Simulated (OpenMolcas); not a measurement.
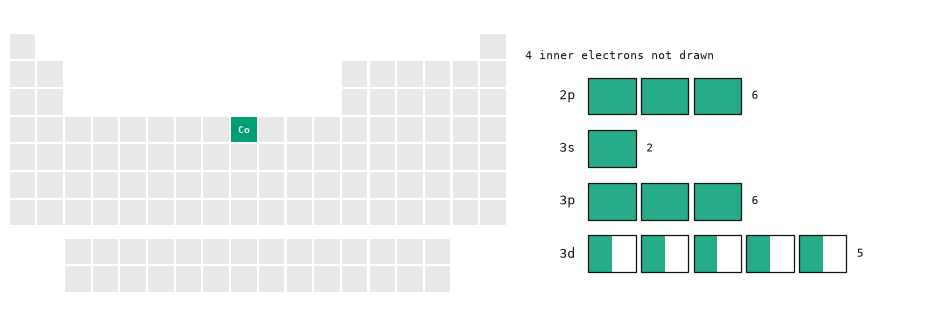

Left, the place of cobalt in the periodic table; right, the outer shells of the leading configuration of the lowest level: a box for each of the 2l + 1 orbitals, shaded by the share of the shell that is filled, with the electron count at the right.

## Run report: Co⁴⁺, multiconfigurational calculation (part 1 of 2)

Co⁴⁺, among 6 point charges of −2.2 e at 2.31 Å, octahedron (Oh), whose field is part of the energies. Computed at this level: state-averaged CASSCF, active space 5 electrons in the shell 3d, basis ANO-RCC-VTZP, DKH2 scalar Hamiltonian, spin-orbit coupling by RASSI with atomic mean-field integrals (OpenMolcas).

## Input file
```
&GATEWAY
Coord
1

Co 0.0 0.0 0.0
Basis=ANO-RCC-VTZP
Group=XYZ
NoMove
AngMom=0.0 0.0 0.0
AMFI
XField
3 Angstrom 0
2.310000 0.000000 0.000000 -2.200000
0.000000 2.310000 0.000000 -2.200000
0.000000 0.000000 2.310000 -2.200000
&SEWARD
&RASSCF
FileOrb=start.orb
Symmetry=1
Spin=6
nActEl=5 0 0
Inactive=3 6
Ras2=5 0
CIRoot=1 1 1
SDav=1
CIMx=300
Iter=120 100
PrWF=0.3
OrbListing=Nothing
MaxOrb=0
>>> COPY $Project.JobIph JOB001
&RASSCF
FileOrb=start.orb
Symmetry=1
Spin=4
nActEl=5 0 0
Inactive=3 6
Ras2=5 0
CIRoot=24 24 1
SDav=24
CIMx=300
Iter=120 100
PrWF=0.3
OrbListing=Nothing
MaxOrb=0
>>> COPY $Project.JobIph JOB002
&RASSCF
FileOrb=start.orb
Symmetry=1
Spin=2
nActEl=5 0 0
Inactive=3 6
Ras2=5 0
CIRoot=75 75 1
SDav=75
CIMx=300
Iter=120 100
PrWF=0.3
OrbListing=Nothing
MaxOrb=0
>>> COPY $Project.JobIph JOB003
&RASSI
NrOfJobIphs=3 1 24 75
1
1 2 3 4 5 6 7 8 9 10 11 12 13 14 15 16 17 18 19 20 21 22 23 24
1 2 3 4 5 6 7 8 9 10 11 12 13 14 15 16 17 18 19 20 21 22 23 24 25 26 27
28 29 30 31 32 33 34 35 36 37 38 39 40 41 42 43 44 45 46 47 48 49 50 51
52 53 54 55 56 57 58 59 60 61 62 63 64 65 66 67 68 69 70 71 72 73 74 75
IphNames
JOB001
JOB002
JOB003
EJob
SpinOrbit
DIPRint=1.0
SOCoupling=1000.0
Subsets=2
Property=9
'ANGMOM' 1 'ANGMOM' 2 'ANGMOM' 3 'MLTPL  1' 1 'MLTPL  1' 2 'MLTPL  1' 3
'AMFI' 1 'AMFI' 2 'AMFI' 3
SOProperty=3
'ANGMOM' 1 'ANGMOM' 2 'ANGMOM' 3
```

The file start.orb holds starting orbitals from an earlier step. A driver script formed the levels outside the program, from RASSI's spin-orbit matrix and the active-space energies, averaged over the components of each term or state.

Launched with:
```bash
OMP_NUM_THREADS=1 MOLCAS_MEM=1689 MOLCAS_PROJECT=a pymolcas a.inp > a.log  # once for each step of the input, in one work folder
```

## Output (extracts)
```
--- SEWARD ---
Basis set label: CO.ANO-RCC...6S5P3D2F1G.

      Electronic valence basis set:
      ------------------
      Associated Effective Charge  27.000000 au
      Associated Actual Charge     27.000000 au
      Nuclear Model: Point charge

      Shell  nPrim  nBasis  Cartesian Spherical Contaminant
         s      21       6        X
         p      15       5        X
         d      10       3                 X
         f       6       2                 X
         g       4       1                 X
                  Relativistic Douglas-Kroll-Hess integrals:
                    - DKH order of Hamiltonian: 2
                    - DKH order of Properties : 0
                  Atomic mean-field integrals
--- RASSCF ---
Wave function specifications:
      -----------------------------

      Number of closed shell electrons          18
      Number of electrons in active shells       5
      Max number of holes in RAS1 space          0
      Max nr of electrons in RAS3 space          0
      Number of inactive orbitals                9
      Number of active orbitals                  5
      Number of secondary orbitals              45
      Spin quantum number                      2.5
      State symmetry                             1
Orbital specifications:
      -----------------------

      Symmetry species                           1   2
                                                ag  au
      Frozen orbitals                            0   0
      Inactive orbitals                          3   6
      Active orbitals                            5   0
      RAS1 orbitals                              0   0
      RAS2 orbitals                              5   0
      RAS3 orbitals                              0   0
      Secondary orbitals                        22  23
      Deleted orbitals                           0   0
      Number of basis functions                 30  29
      Number of CSFs                             1
      Number of root(s) required                 1
      Iter CI   SX   CI       RASSCF       Energy    max ROT     max BLB   max BLB  Level Ln srch  Step   QN
          iter iter root      energy       change     param      element    value   shift minimum  type update
 Nr of preliminary CI iterations:   1
      Total energies have been shifted. Add                -1000.00 au
        1   1    8    1  -399.35994927    0.00E+00  -2.19E-01*   6  12 2 -7.19E-01*  0.00   0.00    SX    NO
        2   1    9    1  -400.09753806   -7.38E-01*  2.54E-02    4  10 2  3.41E-01*  0.01   0.00    SX    NO
        3   1    9    1  -400.13013233   -3.26E-02* -2.49E-02    6  12 2 -7.15E-02*  0.00   0.00    SX    NO
        4   1    9    1  -400.13507074   -4.94E-03* -1.25E-02    4  10 2  5.11E-02*  0.00   0.00    SX    NO
        5   1    8    1  -400.13635137   -1.28E-03* -4.52E-03    6  12 2 -2.59E-02*  0.00   0.65    QN   YES
        6   1    6    1  -400.13689970   -5.48E-04*  1.81E-04    6  12 2 -4.85E-04*  0.00   1.03    QN   YES
        7   1    5    1  -400.13690022   -5.25E-07* -4.27E-05    4  17 1  4.89E-05   0.00   0.96    QN   YES
        8   1    4    1  -400.13690023   -6.41E-09   1.04E-05    5  18 1 -1.44E-05   0.00   0.76    QN   YES
      Convergence after  8 iterations
        9   1    4    1  -400.13690023   -8.62E-10   1.04E-05    4  10 2  7.39E-07   0.00   0.76    QN   YES
      Natural orbitals and occupation numbers for root  1
      sym 1:   1.000000   1.000000   1.000000   1.000000   1.000000
::    RASSCF root number  1 Total energy:  -1400.13690023
--- RASSCF ---
Wave function specifications:
      -----------------------------

      Number of closed shell electrons          18
      Number of electrons in active shells       5
      Max number of holes in RAS1 space          0
      Max nr of electrons in RAS3 space          0
      Number of inactive orbitals                9
      Number of active orbitals                  5
      Number of secondary orbitals              45
      Spin quantum number                      1.5
      State symmetry                             1
Orbital specifications:
      -----------------------

      Symmetry species                           1   2
                                                ag  au
      Frozen orbitals                            0   0
      Inactive orbitals                          3   6
      Active orbitals                            5   0
      RAS1 orbitals                              0   0
      RAS2 orbitals                              5   0
      RAS3 orbitals                              0   0
      Secondary orbitals                        22  23
      Deleted orbitals                           0   0
      Number of basis functions                 30  29
      Number of CSFs                            24
      Number of root(s) required                24
      Iter CI   SX   CI       RASSCF       Energy    max ROT     max BLB   max BLB  Level Ln srch  Step   QN
          iter iter root      energy       change     param      element    value   shift minimum  type update
 Nr of preliminary CI iterations:   1
      Total energies have been shifted. Add                -1000.00 au
        1   1    6    0  -399.89022185    0.00E+00  -1.33E-02    6  14 1 -2.59E-02*  0.00   0.00    SX    NO
        2   1    8    0  -399.89145790   -1.24E-03*  4.79E-03    4  10 2 -2.22E-02*  0.00   0.00    SX    NO
        3   1    8    0  -399.89165164   -1.94E-04* -2.89E-03    4  10 2  9.61E-03*  0.00   0.00    SX    NO
        4   1    8    0  -399.89170646   -5.48E-05* -1.55E-03    4  10 2 -5.54E-03*  0.00   0.00    SX    NO
        5   1    7    0  -399.89172288   -1.64E-05*  5.48E-04    4  10 2  2.99E-03*  0.00   0.65    QN   YES
        6   1    4    0  -399.89172983   -6.96E-06* -1.19E-06    4  10 2  4.46E-06   0.00   1.00    QN   YES
        7   1    2    0  -399.89172983   -2.41E-11   8.45E-08    4   7 2  1.77E-07   0.00   1.01    QN   YES
      Convergence after  7 iterations
        8   1    2    0  -399.89172983   -2.05E-12   8.45E-08    4  13 2 -4.66E-08   0.00   1.01    QN   YES
      Natural orbitals and occupation numbers for root  1
      sym 1:   1.210530   1.004737   0.920502   0.783895   1.080336
      Natural orbitals and occupation numbers for root  2
      sym 1:   1.224179   0.768471   1.008700   0.936118   1.062532
      Natural orbitals and occupation numbers for root  3
      sym 1:   0.726981   1.006201   1.271629   0.979490   1.015699
::    RASSCF root number  1 Total energy:  -1399.94391069
::    RASSCF root number  2 Total energy:  -1399.94391069
::    RASSCF root number  3 Total energy:  -1399.94391069
::    RASSCF root number  4 Total energy:  -1399.94357034
::    RASSCF root number  5 Total energy:  -1399.94357034
::    RASSCF root number  6 Total energy:  -1399.94357034
::    RASSCF root number  7 Total energy:  -1399.94324127
::    RASSCF root number  8 Total energy:  -1399.94324127
::    RASSCF root number  9 Total energy:  -1399.94301328
::    RASSCF root number 10 Total energy:  -1399.91247734
::    RASSCF root number 11 Total energy:  -1399.91247734
::    RASSCF root number 12 Total energy:  -1399.91247734
::    RASSCF root number 13 Total energy:  -1399.89682099
::    RASSCF root number 14 Total energy:  -1399.89682099
::    RASSCF root number 15 Total energy:  -1399.89682099
::    RASSCF root number 16 Total energy:  -1399.89616826
::    RASSCF root number 17 Total energy:  -1399.89616826
::    RASSCF root number 18 Total energy:  -1399.81339436
::    RASSCF root number 19 Total energy:  -1399.81339436
::    RASSCF root number 20 Total energy:  -1399.81339436
::    RASSCF root number 21 Total energy:  -1399.81243508
::    RASSCF root number 22 Total energy:  -1399.81243508
::    RASSCF root number 23 Total energy:  -1399.81243508
::    RASSCF root number 24 Total energy:  -1399.81185720
--- RASSCF ---
Wave function specifications:
      -----------------------------

      Number of closed shell electrons          18
      Number of electrons in active shells       5
      Max number of holes in RAS1 space          0
      Max nr of electrons in RAS3 space          0
      Number of inactive orbitals                9
      Number of active orbitals                  5
      Number of secondary orbitals              45
      Spin quantum number                      0.5
      State symmetry                             1
Orbital specifications:
      -----------------------

      Symmetry species                           1   2
                                                ag  au
      Frozen orbitals                            0   0
      Inactive orbitals                          3   6
      Active orbitals                            5   0
      RAS1 orbitals                              0   0
      RAS2 orbitals                              5   0
      RAS3 orbitals                              0   0
      Secondary orbitals                        22  23
      Deleted orbitals                           0   0
      Number of basis functions                 30  29
      Number of CSFs                            75
      Number of root(s) required                75
      Iter CI   SX   CI       RASSCF       Energy    max ROT     max BLB   max BLB  Level Ln srch  Step   QN
          iter iter root      energy       change     param      element    value   shift minimum  type update
 Nr of preliminary CI iterations:   1
      Total energies have been shifted. Add                -1000.00 au
        1   1    6    0  -399.74553486    0.00E+00  -5.92E-03    4  15 1  1.16E-02*  0.00   0.00    SX    NO
        2   1    8    0  -399.74598276   -4.48E-04*  2.12E-03    4  10 2 -1.35E-02*  0.00   0.00    SX    NO
        3   1    8    0  -399.74605265   -6.99E-05*  1.29E-03    4  10 2  5.79E-03*  0.00   0.00    SX    NO
        4   1    7    0  -399.74607257   -1.99E-05* -6.87E-04    4  10 2 -3.36E-03*  0.00   0.00    SX    NO
        5   1    7    0  -399.74607854   -5.97E-06*  2.44E-04    4  10 2  1.82E-03*  0.00   0.65    QN   YES
        6   1    4    0  -399.74608109   -2.55E-06*  4.15E-07    4  13 2 -1.26E-06   0.00   1.00    QN   YES
        7   1    2    0  -399.74608109   -6.37E-12   2.02E-08    4  10 2 -1.82E-07   0.00   1.02    QN   YES
      Convergence after  7 iterations
        8   1    2    0  -399.74608109    9.09E-13   2.02E-08    4  13 2 -4.24E-08   0.00   1.02    QN   YES
      Natural orbitals and occupation numbers for root  1
      sym 1:   1.155451   0.837284   1.007428   0.840339   1.159498
      Natural orbitals and occupation numbers for root  2
      sym 1:   1.159508   0.840311   1.155496   0.837297   1.007388
      Natural orbitals and occupation numbers for root  3
      sym 1:   1.145699   0.839188   1.160855   1.013966   0.840292
::    RASSCF root number  1 Total energy:  -1399.86184733
::    RASSCF root number  2 Total energy:  -1399.86184733
::    RASSCF root number  3 Total energy:  -1399.86184733
::    RASSCF root number  4 Total energy:  -1399.86172843
::    RASSCF root number  5 Total energy:  -1399.86150089
::    RASSCF root number  6 Total energy:  -1399.86150089
::    RASSCF root number  7 Total energy:  -1399.86150089
::    RASSCF root number  8 Total energy:  -1399.86140683
::    RASSCF root number  9 Total energy:  -1399.86140683
::    RASSCF root number 10 Total energy:  -1399.86140419
::    RASSCF root number 11 Total energy:  -1399.86140419
::    RASSCF root number 12 Total energy:  -1399.86140419
::    RASSCF root number 13 Total energy:  -1399.86094469
::    RASSCF root number 14 Total energy:  -1399.82652526
::    RASSCF root number 15 Total energy:  -1399.82652526
::    RASSCF root number 16 Total energy:  -1399.82652526
::    RASSCF root number 17 Total energy:  -1399.82413696
::    RASSCF root number 18 Total energy:  -1399.82413696
::    RASSCF root number 19 Total energy:  -1399.81802678
::    RASSCF root number 20 Total energy:  -1399.81802678
::    RASSCF root number 21 Total energy:  -1399.81802678
::    RASSCF root number 22 Total energy:  -1399.81787567
::    RASSCF root number 23 Total energy:  -1399.81589434
::    RASSCF root number 24 Total energy:  -1399.81589434
::    RASSCF root number 25 Total energy:  -1399.81589434
::    RASSCF root number 26 Total energy:  -1399.79858470
::    RASSCF root number 27 Total energy:  -1399.79858470
::    RASSCF root number 28 Total energy:  -1399.79858470
::    RASSCF root number 29 Total energy:  -1399.79822628
::    RASSCF root number 30 Total energy:  -1399.79822628
```

(Continued in part 2.) Outcome of the run: converged.

The OpenMolcas run behind this took 26 s of wall time on one thread of Intel Xeon Platinum 8488C (Sapphire Rapids). The host was shared with other jobs.
